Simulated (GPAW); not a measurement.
# Li K-edge XANES of LiAg (Pm-3m), part 2 of 2

Aim: the near-edge shape at the Li K edge of LiAg (Pm-3m), and what the core hole does to it.

GPAW 26.7.0; X-ray absorption from dipole matrix elements to empty bands, plane-wave PAW LDA.

So far. Step 2 (The field without a hole): The mesh shows no gap, so the system is treated as a metal and the core electron is put at the Fermi level (neutral cell). Step 3 (Spectrum without a core hole, Li atom 2): Main maxima below 24 eV (height): 0.8 eV (0.61), 2.2 eV (0.56), 4.0 eV (0.41), 7.4 eV (1.45), 11.0 eV (1.90) and 14.2 eV (1.38). A K edge sees empty p states on the absorber.

## (5) Spectrum with XCH, Li atom 2

The holes are 7.1 Å apart. In GPAW the data set carries the hole's charge, so charge=0 means a charged cell and charge=-1 a neutral one. The excited electron is kept in the cell, where it fills the lowest empty states and screens the hole. After the field has converged, empty bands are computed with the density fixed and the dipole matrix elements are summed.

xas.py

```python
import numpy as np
from ase import Atoms
from ase.parallel import parprint, paropen
from gpaw import GPAW, PW, FermiDirac, Mixer, MixerDif, setup_paths
from gpaw.test import gen
setup_paths.insert(0, '.')
gen('Li', name='fch1s', xcname='LDA', corehole=(1, 0, 1), write_xml=True)
from gpaw.mpi import world
world.barrier()

atoms = Atoms('Ag9Li9',
    cell=[[0, -6.336, 3.168],
     [3.168, 0, 6.336],
     [-6.336, 3.168, 0]],
    scaled_positions=[[0.72222222, 0.38888889, 0.94444444],
     [0.83333333, 0.83333333, 0.16666667],
     [0.05555556, 0.72222222, 0.61111111],
     [0.27777778, 0.61111111, 0.05555556],
     [0.94444444, 0.27777778, 0.38888889],
     [0.5, 0.5, 0.5],
     [0.16666667, 0.16666667, 0.83333333],
     [0.38888889, 0.05555556, 0.27777778],
     [0.61111111, 0.94444444, 0.72222222],
     [0, 0, 0],
     [0.11111111, 0.44444444, 0.22222222],
     [0.33333333, 0.33333333, 0.66666667],
     [0.55555556, 0.22222222, 0.11111111],
     [0.22222222, 0.88888889, 0.44444444],
     [0.77777778, 0.11111111, 0.55555556],
     [0.44444444, 0.77777778, 0.88888889],
     [0.66666667, 0.66666667, 0.33333333],
     [0.88888889, 0.55555556, 0.77777778]],
    pbc=True)
atoms.calc = calc = GPAW(legacy_gpaw=True, mode=PW(500), xc='LDA', setups={9: 'fch1s'},
    kpts={'size': (4, 4, 4), 'gamma': True}, occupations=FermiDirac(0.1),
    charge=-1, mixer=Mixer(0.1, 5, 50), maxiter=150,
    convergence={'density': 0.0001}, txt='scf.txt')
energy = atoms.get_potential_energy() + calc.get_reference_energy()
ef = calc.get_fermi_level()
out = dict(energy=energy, fermi=ef, forces=atoms.get_forces().tolist())
parprint(f'all-electron energy {energy:.4f} eV, Fermi level {ef:.4f} eV')
ev = np.array([[calc.get_eigenvalues(k, s) for k in range(len(calc.get_ibz_k_points()))] for s in range(calc.get_number_of_spins())])
out['homo'], out['lumo'], out['counts'] = ev[ev < ef].max(), ev[ev > ef].min(), sorted(set((ev < ef).sum((0, 2)).tolist()))
out['filled'] = (ev[:, 0] < ef).sum(1).tolist()

from ase.units import Ha
from gpaw.xas import dipole_matrix_elements
nb = int(calc.get_number_of_electrons() / 2) + 173
top, nb = nb, nb + 8 + nb // 12
nscf = calc.fixed_density(kpts={'size': (5, 5, 5), 'gamma': True}, nbands=nb,
    convergence={'bands': top, 'eigenstates': 1e-5}, maxiter=60, txt='nscf.txt')
cell = atoms.cell.array
ops = [cell.T @ U.T @ np.linalg.inv(cell.T) for U in nscf.wfs.kd.symmetry.op_scc]
E = np.arange(-6, 34, 0.1)
fwhm = np.interp(E, [4, 25], [0.9, 3.5])
Y, X, zero, highest = 0, 0, 1e9, 1e9
for spin in range(nscf.get_number_of_spins()):
    wfs = nscf.wfs
    A = dipole_matrix_elements(wfs.setups[9])
    eps = np.zeros((wfs.kd.nibzkpts, nb))
    d = np.zeros((3, A.shape[1], wfs.kd.nibzkpts, nb), complex)
    for kpt in wfs.kpt_u:
        if kpt.s == spin and 9 in kpt.P_ani:
            eps[kpt.k] = kpt.eps_n * Ha
            d[:, :, kpt.k] = (kpt.weight * wfs.nspins / 2) ** 0.5 * np.inner(A, kpt.P_ani[9])
    world.sum(eps)
    world.sum(d)
    T = np.einsum('amkn,bmkn->abkn', d, d.conj()).real
    T = sum(np.einsum('ai,ijkn,bj->abkn', R, T, R) for R in ops) / len(ops)
    empty = eps > ef
    zero, highest = min(zero, eps[empty].min()), min(highest, eps[:, top - 1].min())
    lines = [(eps, T, empty)] if spin == 0 else lines + [(eps, T, empty)]
for eps, T, empty in lines:
    f = np.einsum('aakn->akn', T).reshape(3, -1)
    x = eps.ravel() - zero
    w = np.interp(x, E, fwhm) / 2.35482
    g = np.exp(-0.5 * ((E[:, None] - x) / w) ** 2) / (w * (2 * np.pi) ** 0.5)
    Y = Y + (f * empty.ravel()) @ g.T
    X = X + (f * ~empty.ravel()) @ g.T
out.update(E=E.round(2).tolist(), xas=Y.tolist(), xes=X.tolist(), zero=zero, valid=highest - zero, nk=len(eps), nb=nb)
for i in range(0, len(E), 10):
    parprint(f'{E[i]:7.2f}', *(f'{v:10.3e}' for v in Y[:, i]))
import json
with paropen('out.json', 'w') as f:
    json.dump(out, f)
```

Launch:

```bash
OMP_NUM_THREADS=1 mpirun -n 4 gpaw python xas.py
```

Numbers of over 12 decimals in the logs are rounded to 6 here.

What it wrote:

```text
Input parameters:
  charge: -1
  convergence: {density: 0.0001}
  kpts: {gamma: True,
         size: (4, 4, 4)}
  maxiter: 150
  mixer: {backend: pulay,
          beta: 0.1,
          method: separate,
          nmaxold: 5,
          weight: 50}
  mode: {ecut: 500.0,
         name: pw}
  occupations: {fixmagmom: False,
                name: fermi-dirac,
                width: 0.1}
  setups: {9: fch1s}

Initialize ...

[... PAW data sets ...]

Reference energy: -1301909.880846  # eV

Spin-paired calculation

[... convergence settings ...]
Symmetries present (total): 6
  [... symmetry matrices ...]

64 k-points: 4 x 4 x 4 Monkhorst-Pack grid + [1/8,1/8,1/8]
14 k-points in the irreducible part of the Brillouin zone
       k-points in crystal coordinates                weights
   0:     0.00000000    0.00000000    0.00000000          1/64
   1:     0.25000000    0.00000000    0.00000000          6/64
   2:     0.25000000    0.00000000    0.25000000          6/64
   3:     0.25000000    0.25000000   -0.25000000          2/64
   4:     0.25000000    0.25000000    0.00000000          6/64
   5:     0.25000000    0.25000000    0.25000000          6/64
   6:     0.50000000    0.00000000    0.00000000          3/64
   7:     0.50000000    0.00000000    0.25000000          6/64
   8:     0.50000000    0.25000000   -0.25000000          6/64
   9:     0.50000000    0.25000000    0.00000000          6/64
          ...
  13:     0.50000000    0.50000000    0.50000000          1/64

Wave functions: Plane wave expansion
  Cutoff energy: 500.000 eV
  Number of coefficients (min, max): 7248, 7322
  Pulay-stress correction: 0.000000 eV/Ang^3 (de/decut=0.000000)
  Using FFTW library
  Wavefunction extrapolation:
    Improved wavefunction reuse through dual PAW basis

Occupation numbers: Fermi-Dirac:
  width: 0.1000  # eV

Eigensolver
   Davidson(niter=2)

Densities:
  Coarse grid: 40*40*40 grid
  Fine grid: 80*80*80 grid
  Total Charge: 0.000000

Density mixing:
  Method: separate
  Backend: pulay
  Linear mixing parameter: 0.1
  old densities: 5
  Width of damping distribution: 1.1
  Damping of long wavelength oscillations: 50

[... Hamiltonian set-up ...]
Number of atoms: 18
Number of atomic orbitals: 144
Number of bands in calculation: 102
Number of valence electrons: 163
Bands to converge: occupied

... initialized

Initializing position-dependent things.

Density initialized from atomic densities
Creating initial wave functions:
  102 bands from LCAO basis set

                Ag
              Li     LAg
            Li    ALi

         Ag      Ag     Ag
              LAg    Li
           ALi     Li
                 Ag

                     Li

Atomic positions and initial magnetic moments

Positions:
   0 Ag    -4.752000   -1.584000    4.752000    ( 0.0000,  0.0000,  0.0000)
   1 Ag     1.584000   -4.752000    7.920000    ( 0.0000,  0.0000,  0.0000)
   2 Ag    -1.584000    1.584000    4.752000    ( 0.0000,  0.0000,  0.0000)
   3 Ag     1.584000   -1.584000    4.752000    ( 0.0000,  0.0000,  0.0000)
   4 Ag    -1.584000   -4.752000    4.752000    ( 0.0000,  0.0000,  0.0000)
   5 Ag    -1.584000   -1.584000    4.752000    ( 0.0000,  0.0000,  0.0000)
   6 Ag    -4.752000    1.584000    1.584000    ( 0.0000,  0.0000,  0.0000)
[...]
15 Li    -3.168000    0.000000    6.336000    ( 0.0000,  0.0000,  0.0000)
  16 Li     0.000000   -3.168000    6.336000    ( 0.0000,  0.0000,  0.0000)
  17 Li    -3.168000   -3.168000    6.336000    ( 0.0000,  0.0000,  0.0000)

Unit cell:
           periodic     x           y           z      points  spacing
  1. axis:    yes    0.000000   -6.336000    3.168000    40     0.1555
  2. axis:    yes    3.168000    0.000000    6.336000    40     0.1555
  3. axis:    yes   -6.336000    3.168000    0.000000    40     0.1555

  Lengths:   7.083863   7.083863   7.083863
  Angles:  113.578178 113.578178  66.421822

Effective grid spacing dv^(1/3) = 0.1647

iter:   1   -83.853024
iter:   2   -73.785971   -1.27  -1.17
iter:   3   -68.179438   -1.20  -1.33
iter:   4   -68.068535   -2.69  -1.76
iter:   5   -67.969979   -3.32  -1.85
iter:   6   -67.853616   -2.87  -1.99
iter:   7   -67.849498   -3.92  -2.87
iter:   8   -67.850544c  -4.31  -3.01
iter:   9   -67.848949c  -4.69  -3.13
iter:  10   -67.848922c  -6.03  -3.53
iter:  11   -67.848885c  -5.85  -3.65
iter:  12   -67.848837c  -6.90  -3.98
iter:  13   -67.848831c  -7.44c -4.22c

Converged after 13 iterations.

Dipole moment: (-0.000000, 0.000000, -0.000000) |e|*Ang

Energy contributions relative to reference atoms: (reference = -1301909.880846)

Kinetic:        -33.713291
Potential:      +16.543329
External:        +0.000000
XC:             -52.075398
Entropy (-ST):   -0.207805
Local:           +1.500431
SIC:             +0.000000
--------------------------
Free energy:    -67.952734
Extrapolated:   -67.848831

Showing only first 2 kpts
 Kpt  Band  Eigenvalues  Occupancy
  0    79      3.52727    1.99998
  0    80      3.62562    1.99995
  0    81      4.42147    1.86036
  0    82      4.64967    1.15252

  1    79      3.29684    2.00000
  1    80      3.72120    1.99986
  1    81      3.93463    1.99885
[...]
Fermi level: 4.68041

No gap
No difference between direct/indirect transitions

Forces in eV/Ang:
  0 Ag   -0.21036   -0.19880   -0.17730
  1 Ag    0.19509   -0.19509    0.19509
  2 Ag   -0.17730    0.21036    0.19880
  3 Ag    0.21036    0.19880    0.17730
  4 Ag    0.17730   -0.21036   -0.19880
  5 Ag    0.00000    0.00000   -0.00000
  6 Ag   -0.19509    0.19509   -0.19509
[...]
15 Li    0.01161    0.10168    0.00426
 16 Li    0.00679   -0.00679    0.00679
 17 Li   -0.00426    0.01161    0.10168
Scalar-relativistic atomic LDA calculation for Li (Lithium, Z=3)
Core hole in 1s state (1s occupation: 1.0)
300 radial gridpoints.
|------------------------------------------------|
|------------------------------------------------|
[... the atom generator's iteration count ...]

Energy contributions:
-------------------------
Kinetic:       +4.802428
XC:            -0.868730
Potential:     -8.792701
-------------------------
Total:         -4.859003

state      eigenvalue         ekin         rmax
-----------------------------------------------
1s^1.0 :    -3.111117     4.172383        0.342
2s^1.0 :    -0.451969     0.630045        2.146
2p^0.0 :    -0.373048     0.566752        1.896
-----------------------------------------------
(units: Bohr and Hartree)

Generating PAW setup
Kinetic energy of the core from tauc = 4.172937
Cutoffs:
rc(s)=2.000
rc(p)=2.000
rc(d)=2.000
rc(vbar)=1.800
rc(comp)=2.000
rc(nct)=2.000

Kinetic energy of the core states: 4.172383
Charge: 1.0
Core electrons: 1.0
Valence electrons: 1.0
Pseudo-core charge: 0.040575
Shape function alpha=2.500
Pseudo-electron charge 1.068451
state    eigenvalue         norm
--------------------------------
2s(1) :    -0.451969     1.027876
*s    :     0.548031
2p(0) :    -0.373048     0.945113
*p    :     0.626952
*d    :     0.000000
--------------------------------

Diagonalizing with gridspacing h=0.050

state   all-electron     PAW
-------------------------------
2s:      -0.451969    -0.451984
2p:      -0.373048    -0.373160
*d:                   -0.093511
*f:                   -0.020693
-------------------------------
all-electron energy -1301977.7297 eV, Fermi level 4.6804 eV
[...]
31.00  1.104e-03  1.104e-03  1.104e-03
  32.00  1.018e-03  1.018e-03  1.018e-03
  33.00  9.827e-04  9.827e-04  9.827e-04
```

The job ended after 7.1 min (4 MPI ranks of Arm Neoverse V2, shared host; peak memory 0.79 GiB).

The Li K spectrum, Li atom 2, excited-electron core hole (neutral cell) (energy from the lowest empty level; intensity scaled to a mean of 1 over the first 20 eV):

| E (eV) | intensity |
| --- | --- |
| -2.0 | 0.00 |
| -0.5 | 0.09 |
| 1.0 | 0.77 |
| 2.5 | 0.64 |
| 4.0 | 0.73 |
| 5.5 | 1.98 |
| 7.0 | 1.80 |
| 8.5 | 1.30 |
| 10.0 | 1.54 |
| 11.5 | 0.89 |
| 13.0 | 0.84 |
| 14.5 | 0.80 |
| 16.0 | 0.67 |
| 17.5 | 0.57 |
| 19.0 | 0.56 |
| 20.5 | 0.58 |
| 22.0 | 0.66 |
| 23.5 | 0.74 |
| 25.0 | 0.77 |
| 26.5 | 0.71 |
| 28.0 | 0.58 |
| 29.5 | 0.48 |
| 31.0 | 0.40 |

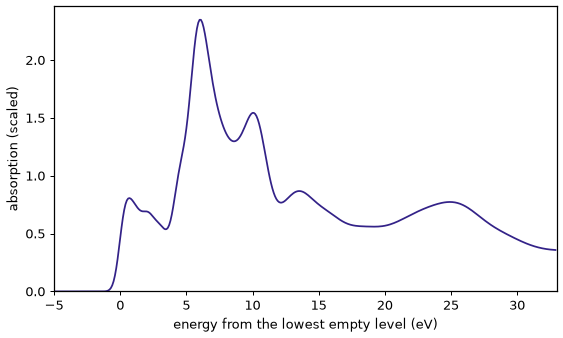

The Li K edge, Li atom 2, excited-electron core hole (neutral cell): main maxima at 6.0, 10.1 and 13.5 eV.

Main maxima below 24 eV (height): 0.7 eV (0.81), 6.0 eV (2.35), 10.1 eV (1.54) and 13.5 eV (0.87). 

The total-energy difference is 56.48 eV. One term is added: -3.34 eV, since the hole is spin-paired here and a spin-polarised one costs that much less in the free atom (computed apart). The photon energy is then 53.14 eV. The tabulated edge of the element is 54.7 eV. The functional leaves an error in such absolute values: in the free atom LDA prices this hole 1.0 eV below PBE (computed apart), and PBE is itself good to a few eV.

## (6) Spectrum with FCH, Li atom 2

The holes are 7.1 Å apart. In GPAW the data set carries the hole's charge, so charge=0 means a charged cell and charge=-1 a neutral one. The excited electron is left out and a uniform background balances the charge. After the field has converged, empty bands are computed with the density fixed and the dipole matrix elements are summed.

Changed against the first core-hole run: core hole to FCH.

xas.py: that of step 5 with these lines changed.

```diff
@@ -35,3 +35,3 @@
     kpts={'size': (4, 4, 4), 'gamma': True}, occupations=FermiDirac(0.1),
-    charge=-1, mixer=Mixer(0.1, 5, 50), maxiter=150,
+    charge=0, mixer=Mixer(0.1, 5, 50), maxiter=150,
     convergence={'density': 0.0001}, txt='scf.txt')
```

What it wrote:

```text
Input parameters:
  convergence: {density: 0.0001}
  kpts: {gamma: True,
         size: (4, 4, 4)}
  maxiter: 150
  mixer: {backend: pulay,
          beta: 0.1,
          method: separate,
          nmaxold: 5,
          weight: 50}
  mode: {ecut: 500.0,
         name: pw}
  occupations: {fixmagmom: False,
                name: fermi-dirac,
                width: 0.1}
  setups: {9: fch1s}

Initialize ...

[...]
*p    :     0.626952
*d    :     0.000000
--------------------------------

Diagonalizing with gridspacing h=0.050

state   all-electron     PAW
-------------------------------
2s:      -0.451969    -0.451984
2p:      -0.373048    -0.373160
*d:                   -0.093511
*f:                   -0.020693
-------------------------------
all-electron energy -1301982.3681 eV, Fermi level 4.5769 eV
[...]
32.00  1.020e-03  1.020e-03  1.020e-03
  33.00  9.789e-04  9.789e-04  9.789e-04
[key lines of the parts left out:]
Converged after 13 iterations.
Dipole moment: (-0.000000, 0.000000, -0.000000) |e|*Ang
Free energy:    -72.582465
Fermi level: 4.57694
```

Wall time 7 min (4 MPI ranks); peak memory 0.79 GiB; 28 min of CPU time.

| E (eV) | first run | this run |
| --- | --- | --- |
| -2.0 | 0.00 | 0.00 |
| -1.0 | 0.00 | 0.01 |
| 0.0 | 0.46 | 0.56 |
| 1.0 | 0.77 | 0.81 |
| 2.0 | 0.69 | 0.70 |
| 3.0 | 0.58 | 0.60 |
| 4.0 | 0.73 | 0.65 |
| 5.0 | 1.41 | 1.31 |
| 6.0 | 2.35 | 2.30 |
| 7.0 | 1.80 | 1.89 |
| 8.0 | 1.37 | 1.40 |
| 9.0 | 1.33 | 1.29 |
| 10.0 | 1.54 | 1.50 |
| 11.0 | 1.17 | 1.25 |
| 12.0 | 0.77 | 0.79 |
| 13.0 | 0.84 | 0.81 |
| 14.0 | 0.85 | 0.85 |
| 15.0 | 0.75 | 0.76 |
| 16.0 | 0.67 | 0.67 |
| 17.0 | 0.59 | 0.60 |
| 18.0 | 0.57 | 0.56 |
| 19.0 | 0.56 | 0.56 |
| 20.0 | 0.57 | 0.56 |
| 21.0 | 0.61 | 0.59 |
| 22.0 | 0.66 | 0.65 |
| 23.0 | 0.72 | 0.70 |
| 24.0 | 0.76 | 0.74 |
| 25.0 | 0.77 | 0.77 |
| 26.0 | 0.74 | 0.74 |
| 27.0 | 0.66 | 0.67 |
| 28.0 | 0.58 | 0.58 |
| 29.0 | 0.51 | 0.51 |
| 30.0 | 0.45 | 0.45 |
| 31.0 | 0.40 | 0.40 |
| 32.0 | 0.37 | 0.37 |

The scaled spectrum changes by 5 % r.m.s. The highest intensity below 16 eV goes from 6.0 eV (2.35) to 6.2 eV (2.34).

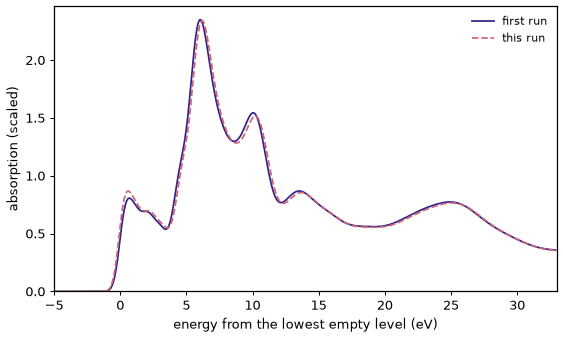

The effect of the change (core hole to FCH).

The photon energy of the zero moves by -0.05 eV.

## (7) Spectrum with XCH, Li atom 2

Another set-up is tried: limit of SCF steps to 8.

xas.py: that of step 6 with these lines changed.

```diff
@@ -35,3 +35,3 @@
     kpts={'size': (4, 4, 4), 'gamma': True}, occupations=FermiDirac(0.1),
-    charge=0, mixer=Mixer(0.1, 5, 50), maxiter=150,
+    charge=-1, mixer=Mixer(0.1, 5, 50), maxiter=8,
     convergence={'density': 0.0001}, txt='scf.txt')
@@ -49,3 +49,3 @@
 top, nb = nb, nb + 8 + nb // 12
-nscf = calc.fixed_density(kpts={'size': (5, 5, 5), 'gamma': True}, nbands=nb,
+nscf = calc.fixed_density(kpts={'size': (3, 3, 3), 'gamma': True}, nbands=nb,
     convergence={'bands': top, 'eigenstates': 1e-5}, maxiter=60, txt='nscf.txt')
```

What it wrote:

```text
Input parameters:
  charge: -1
  convergence: {density: 0.0001}
  kpts: {gamma: True,
         size: (4, 4, 4)}
  maxiter: 8
  mixer: {backend: pulay,
          beta: 0.1,
          method: separate,
          nmaxold: 5,
          weight: 50}
  mode: {ecut: 500.0,
         name: pw}
  occupations: {fixmagmom: False,
                name: fermi-dirac,
                width: 0.1}
  setups: {9: fch1s}

Initialize ...

[... PAW data sets ...]

Reference energy: -1301909.880846  # eV

Spin-paired calculation

[... convergence settings ...]
Symmetries present (total): 6
[...]
iter:   4   -68.068535   -2.69  -1.76
iter:   5   -67.969979   -3.32  -1.85
iter:   6   -67.853616   -2.87  -1.99
iter:   7   -67.849498   -3.92  -2.87
iter:   8   -67.850544c  -4.31  -3.01

Did not converge!

Here are some tips:

1) Make sure the geometry and spin-state is physically sound.
2) Use less aggressive density mixing.
3) Solve the eigenvalue problem more accurately at each scf-step.
4) Use a smoother distribution function for the occupation numbers.
5) Try adding more empty states.
6) Use enough k-points.
7) Don't let your structure optimization algorithm take too large steps.
8) Solve the Poisson equation more accurately.
9) Better initial guess for the wave functions.

See details here:
```

It took 63 s on 4 MPI ranks; peak memory 0.41 GiB.

The step limit was set too low: the run stopped before it met its threshold, however near it may have come, and gives no result to build on.

## (8) With and without the hole

Both curves are counted from their own zero, so only the shift of weight within the empty states shows.

| E (eV) | no hole | XCH |
| --- | --- | --- |
| -2.0 | 0.00 | 0.00 |
| -1.0 | 0.00 | 0.00 |
| 0.0 | 0.31 | 0.46 |
| 1.0 | 0.57 | 0.77 |
| 2.0 | 0.53 | 0.69 |
| 3.0 | 0.28 | 0.58 |
| 4.0 | 0.41 | 0.73 |
| 5.0 | 0.38 | 1.41 |
| 6.0 | 0.74 | 2.35 |
| 7.0 | 1.39 | 1.80 |
| 8.0 | 1.35 | 1.37 |
| 9.0 | 1.09 | 1.33 |
| 10.0 | 1.41 | 1.54 |
| 11.0 | 1.90 | 1.17 |
| 12.0 | 1.51 | 0.77 |
| 13.0 | 1.30 | 0.84 |
| 14.0 | 1.38 | 0.85 |
| 15.0 | 1.33 | 0.75 |
| 16.0 | 1.21 | 0.67 |
| 17.0 | 1.00 | 0.59 |
| 18.0 | 0.84 | 0.57 |
| 19.0 | 0.78 | 0.56 |
| 20.0 | 0.72 | 0.57 |
| 21.0 | 0.68 | 0.61 |
| 22.0 | 0.69 | 0.66 |
| 23.0 | 0.72 | 0.72 |
| 24.0 | 0.76 | 0.76 |
| 25.0 | 0.83 | 0.77 |
| 26.0 | 0.89 | 0.74 |
| 27.0 | 0.88 | 0.66 |
| 28.0 | 0.81 | 0.58 |
| 29.0 | 0.73 | 0.51 |
| 30.0 | 0.66 | 0.45 |
| 31.0 | 0.58 | 0.40 |
| 32.0 | 0.51 | 0.37 |

With each curve scaled to its own mean, the area from −2 to 6 eV with the hole is 5.8 against 2.8, and the centre of weight from −1 to 20 eV moves by -2.1 eV: the hole pulls the absorber's empty states down.

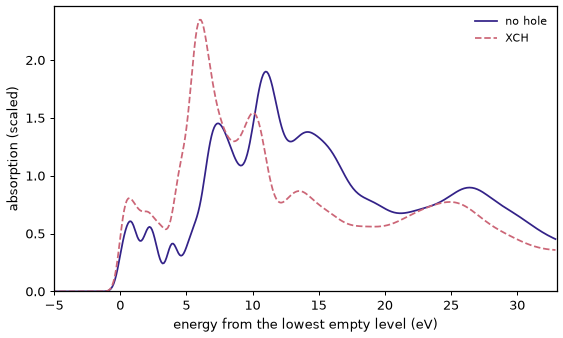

The Li K edge with and without the core hole, each from its own zero; the highest intensity below 16 eV lies at 6.0 eV with the hole.

## (9) What came out

```
absorber and edge                               : Li K, atom 2 of the ground-state input (counted from 1)
surroundings                                    : 8 Ag at 2.74 Å and 6 Li at 3.17 Å (cube and octahedron, as in bcc, site symmetry m-3m)
highest intensity below 16 eV                   : 6.0 eV above the zero, height 2.35
photon energy of the zero, with the added terms : 53.1 eV (raw 56.5 eV; LDA puts this hole about 1 eV below PBE, itself good to a few eV)
```

What this shows: The Li K edge of atom 2, with 8 Ag at 2.74 Å and 6 Li at 3.17 Å (cube and octahedron, as in bcc, site symmetry m-3m), has its highest intensity of the first 16 eV at 6.0 eV above the zero, near 59 eV in photon energy (LDA puts this hole about 1 eV below PBE, itself good to a few eV), 2.3 times the mean level of the first 20 eV (Gaussian full width 0.9 eV up to 4 eV, rising linearly to 3.5 eV at 25 eV). With each curve scaled to its own mean, the area from −2 to 6 eV with the hole is 5.8 against 2.8, and the centre of weight from −1 to 20 eV moves by -2.1 eV: the hole pulls the absorber's empty states down. Changing the core hole to FCH alters the shape by 5 % r.m.s., so the result is insensitive to this choice. Lifetime broadening is put in by hand, and intensities beyond about 20 eV depend on it and on the partial waves; weight that the partial waves miss at high energy is lost. The structure is a published determination, not relaxed.

[Banner, clock and machine lines of the logs are left out without a mark of their own.]

[Logs are printed without paths, hosts, clocks, repeated set-up lines and the standing remarks that a program may print on its own settings, such as how far it seeks lower states.]

[Hosts, paths, dates, database ids (printed as entryN), source tags and the programs' standing remarks are cut or masked in the printed files.]

[Lists of maxima count a maximum above −3 eV only where it reaches 4 % of the highest in the window and stands out from its surroundings by 2 % of it (1.5 % where it reaches 55 %); shoulders and weaker maxima are passed over, and of the rest the first, up to two pre-edge ones and the few strongest are named.]
